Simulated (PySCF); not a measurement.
**r2SCAN/def2-SVPD run of C2H3N (isocyanomethane)**

What is the vertical ionisation energy of C2H3N (isocyanomethane) at r2SCAN/def2-SVPD? Input form: a Python script.

The calculation is run with PySCF 2.14.0.

2 further runs of the same task are left out: 1 that didn't finish, 1 set aside as unsound or not needed.

**The experiment to reproduce.**

From NIST CCCBDB, for the gas: dipole moment 3.85 D.

The results are compared with them further down.

## Step 1: The molecule

The species is C2H3N (6 atoms), meant as a singlet with charge 0. SMILES: `[C-]#[N+]C`. The shape is that of a PBE0-D4/def2-TZVP optimisation.

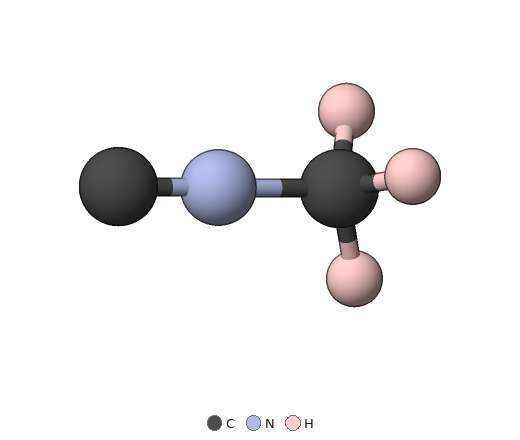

Viewed from a chosen angle; carbon dark grey, nitrogen light blue, hydrogen pink.

## Step 2: A single-point energy at r2SCAN/def2-SVPD

start.xyz

```xyz
6

C      0.799440    -1.723200     0.884040
N      0.355210    -0.765800     0.392860
C     -0.182520     0.393390    -0.201820
H     -1.130780     0.156250    -0.686030
H      0.510850     0.783150    -0.948300
H     -0.352210     1.156210     0.559240
```

calc.py

```python
from pyscf import gto, dft

system = gto.Mole()
system.atom = 'start.xyz'
system.spin = 0
system.max_memory = 1860
system.basis = 'def2-svpd'
system.verbose = 4
system.charge = 0
system.build()

ks = dft.RKS(system)
ks.xc = 'r2scan'
ks.grids.level = 5
ks.conv_tol = 1e-10
ks.kernel()
if not ks.converged:
    ks = ks.newton().run(ks.mo_coeff, ks.mo_occ)

etot = ks.e_tot
print(f'total energy: {etot:.8f} hartree')
```

The run is started by

```console
$ OMP_NUM_THREADS=1 python calc.py
```

What it wrote:

```text
PySCF version 2.14.0

[INPUT] num. atoms = 6
[INPUT] num. electrons = 22
[INPUT] charge = 0
[INPUT] spin (= nelec alpha-beta = 2S) = 0
[INPUT] symmetry False subgroup None
[INPUT] Mole.unit = angstrom
[INPUT] Symbol           X                Y                Z      unit          X                Y                Z       unit  Magmom
[INPUT]  1 C      0.799440000000  -1.723200000000   0.884040000000 AA    1.510722653022  -3.256376057851   1.670593483160 Bohr   0.0
[INPUT]  2 N      0.355210000000  -0.765800000000   0.392860000000 AA    0.671249616707  -1.447152266192   0.742397805297 Bohr   0.0
[INPUT]  3 C     -0.182520000000   0.393390000000  -0.201820000000 AA   -0.344912812256   0.743399360143  -0.381384526460 Bohr   0.0
[INPUT]  4 H     -1.130780000000   0.156250000000  -0.686030000000 AA   -2.136864507136   0.295269706963  -1.296408813235 Bohr   0.0
[INPUT]  5 H      0.510850000000   0.783150000000  -0.948300000000 AA    0.965366590734   1.479939014453  -1.792027283925 Bohr   0.0
[INPUT]  6 H     -0.352210000000   1.156210000000   0.559240000000 AA   -0.665580438333   2.184920242483   1.056810437902 Bohr   0.0

nuclear repulsion = 60.3515969435385
number of shells = 36
number of NR pGTOs = 120
number of NR cGTOs = 84
basis = def2-svpd
ecp = {}

******** <class 'pyscf.dft.rks.RKS'> ********
method = RKS
initial guess = minao
damping factor = 0
level_shift factor = 0
DIIS = <class 'pyscf.scf.diis.CDIIS'>
diis_start_cycle = 1
diis_space = 8
diis_damp = 0
SCF conv_tol = 1e-10
SCF conv_tol_grad = None
SCF max_cycles = 50
direct_scf = True
direct_scf_tol = 1e-13
XC library pyscf.dft.libxc version 7.0.0
    S. Lehtola, C. Steigemann, M. J.T. Oliveira, and M. A.L. Marques.,  SoftwareX 7, 1–5 (2018)
XC functionals = r2scan
    J. W. Furness, A. D. Kaplan, J. Ning, J. P. Perdew, and J. Sun.,  J. Phys. Chem. Lett. 11, 8208-8215 (2020)
    J. W. Furness, A. D. Kaplan, J. Ning, J. P. Perdew, and J. Sun.,  J. Phys. Chem. Lett. 11, 9248-9248 (2020)
    J. W. Furness, A. D. Kaplan, J. Ning, J. P. Perdew, and J. Sun.,  J. Phys. Chem. Lett. 11, 8208-8215 (2020)
    J. W. Furness, A. D. Kaplan, J. Ning, J. P. Perdew, and J. Sun.,  J. Phys. Chem. Lett. 11, 9248-9248 (2020)
radial grids:
    Treutler-Ahlrichs [JCP 102, 346 (1995); DOI:10.1063/1.469408] (M4) radial grids

becke partition: Becke, JCP 88, 2547 (1988); DOI:10.1063/1.454033
pruning grids: <function nwchem_prune>
grids dens level: 5
symmetrized grids: False
atomic radii adjust function: <function treutler_atomic_radii_adjust>
small_rho_cutoff = 0
Set gradient conv threshold to 1e-05
Initial guess from minao.
tot grids = 198696
init E= -132.714684948908
  HOMO = -0.336685959040176  LUMO = -0.0458089790395233  gap/eV = 7.91517
cycle= 1 E= -132.522092130865  delta_E= 0.193  |g|= 0.231  |ddm|= 3.08
  HOMO = -0.21640117725095  LUMO = 0.0302177888737189  gap/eV = 6.71084
cycle= 2 E= -132.513251386588  delta_E= 0.00884  |g|= 0.293  |ddm|= 0.653
  HOMO = -0.272844984063132  LUMO = 0.00256085051109024  gap/eV = 7.49417
cycle= 3 E= -132.531029458245  delta_E= -0.0178  |g|= 0.165  |ddm|= 0.358
  HOMO = -0.272992194653405  LUMO = -0.00448928844596393  gap/eV = 7.30634
cycle= 4 E= -132.536979726622  delta_E= -0.00595  |g|= 0.0173  |ddm|= 0.12
  HOMO = -0.270810599220313  LUMO = -0.00182850951695013  gap/eV = 7.31938
cycle= 5 E= -132.537053757734  delta_E= -7.4e-05  |g|= 0.0024  |ddm|= 0.0217
  HOMO = -0.271487477908134  LUMO = -0.00229784118926552  gap/eV = 7.32502
cycle= 6 E= -132.537055548296  delta_E= -1.79e-06  |g|= 0.000454  |ddm|= 0.00529
  HOMO = -0.271437718731433  LUMO = -0.00228275897236762  gap/eV = 7.32408
cycle= 7 E= -132.537055594246  delta_E= -4.59e-08  |g|= 0.000238  |ddm|= 0.00133
  HOMO = -0.271454894759775  LUMO = -0.00230081959187034  gap/eV = 7.32406
cycle= 8 E= -132.537055607946  delta_E= -1.37e-08  |g|= 2.45e-05  |ddm|= 0.00047
  HOMO = -0.271460461319939  LUMO = -0.00230293238357517  gap/eV = 7.32415
cycle= 9 E= -132.537055608131  delta_E= -1.86e-10  |g|= 2.08e-06  |ddm|= 0.000143
  HOMO = -0.271460192931359  LUMO = -0.00230292812875163  gap/eV = 7.32414
cycle= 10 E= -132.537055608133  delta_E= -1.73e-12  |g|= 3.9e-07  |ddm|= 2.12e-05
  HOMO = -0.271460285692893  LUMO = -0.00230297398358745  gap/eV = 7.32414
Extra cycle  E= -132.537055608133  delta_E= -3.98e-13  |g|= 2.15e-07  |ddm|= 1.92e-06
converged SCF energy = -132.537055608133
total energy: -132.53705561 hartree
```

It took 20 s on 1 thread of Arm Neoverse V2, shared host; peak memory 0.44 GiB.

## Step 3: The doublet cation at the same level

input.xyz

```xyz
6
C2H3N
C      0.799440    -1.723200     0.884040
N      0.355210    -0.765800     0.392860
C     -0.182520     0.393390    -0.201820
H     -1.130780     0.156250    -0.686030
H      0.510850     0.783150    -0.948300
H     -0.352210     1.156210     0.559240
```

run.py

```python
from pyscf import gto, dft

system = gto.Mole()
system.atom = 'input.xyz'
system.basis = 'def2-svpd'
system.charge = 1
system.verbose = 4
system.max_memory = 1860
system.spin = 1
system.build()

calc0 = dft.UKS(system, xc='r2scan')
calc0.grids.level = 5
calc0.conv_tol = 1e-10
calc0.kernel()
if not calc0.converged:
    calc0 = calc0.newton().run(calc0.mo_coeff, calc0.mo_occ)

etot = calc0.e_tot
print(f'total energy: {etot:.8f} hartree')
```

The run is started by

```console
$ OMP_NUM_THREADS=1 python run.py
```

What it wrote:

```text
PySCF version 2.14.0

[INPUT] num. atoms = 6
[INPUT] num. electrons = 21
[INPUT] charge = 1
[INPUT] spin (= nelec alpha-beta = 2S) = 1
[INPUT] symmetry False subgroup None
[INPUT] Mole.unit = angstrom
[INPUT] Symbol           X                Y                Z      unit          X                Y                Z       unit  Magmom
[INPUT]  1 C      0.799440000000  -1.723200000000   0.884040000000 AA    1.510722653022  -3.256376057851   1.670593483160 Bohr   0.0
[INPUT]  2 N      0.355210000000  -0.765800000000   0.392860000000 AA    0.671249616707  -1.447152266192   0.742397805297 Bohr   0.0
[INPUT]  3 C     -0.182520000000   0.393390000000  -0.201820000000 AA   -0.344912812256   0.743399360143  -0.381384526460 Bohr   0.0
[INPUT]  4 H     -1.130780000000   0.156250000000  -0.686030000000 AA   -2.136864507136   0.295269706963  -1.296408813235 Bohr   0.0
[INPUT]  5 H      0.510850000000   0.783150000000  -0.948300000000 AA    0.965366590734   1.479939014453  -1.792027283925 Bohr   0.0
[INPUT]  6 H     -0.352210000000   1.156210000000   0.559240000000 AA   -0.665580438333   2.184920242483   1.056810437902 Bohr   0.0

nuclear repulsion = 60.3515969435385
number of shells = 36
number of NR pGTOs = 120
number of NR cGTOs = 84
basis = def2-svpd
ecp = {}

[... 37 lines left out ...]
WARN: HOMO -0.336685959040178 >= LUMO -0.336685959040179
[... 4 lines left out ...]
WARN: beta  nocc = 10  HOMO -0.580351760635625 >= LUMO -0.580348009403114
[... 1 line left out ...]
WARN: HOMO -0.580351760635625 >= LUMO -0.580348009403114
[... 54 lines left out ...]
converged SCF energy = -132.132541642522  <S^2> = 0.81733442  2S+1 = 2.0662376
total energy: -132.13254164 hartree
```

It took 52 s on 1 thread of Arm Neoverse V2, shared host; peak memory 0.48 GiB.

## Step 4: Summary of results

At r2SCAN/def2-SVPD:

| quantity | value |
| --- | --- |
| singlet C2H3N: total energy | -132.53706 Eh |
| singlet C2H3N: dipole moment | 4.01 D |
| singlet C2H3N: HOMO energy | -7.39 eV |
| singlet C2H3N: LUMO energy | -0.06 eV |
| singlet C2H3N: HOMO–LUMO gap | 7.32 eV |
| doublet cation: total energy | -132.13254 Eh |
| doublet cation: HOMO energy (highest over α and β) | -15.99 eV |
| doublet cation: LUMO energy (lowest over α and β) | -13.72 eV |
| doublet cation: ⟨S²⟩ | 0.817 |
| vertical ionisation energy (to the doublet cation) | 11.007 eV |

The vertical ionisation energy comes to 11.01 eV (1062 kJ/mol). −ε(HOMO) before ionisation, 7.39 eV, is 3.62 eV below this ionisation energy. Mulliken charges (singlet C2H3N) run from -0.49 on C1 to +0.66 on C3; in a basis this large or diffuse they mean little. At r2SCAN/def2-SVPD: The measured dipole moment is 3.85 D (NIST CCCBDB); the computed value is 0.16 D (4 %) too high. Mulliken charges (doublet cation) run from +0.05 on H4 to +0.67 on C3; in a basis this large or diffuse they mean little.
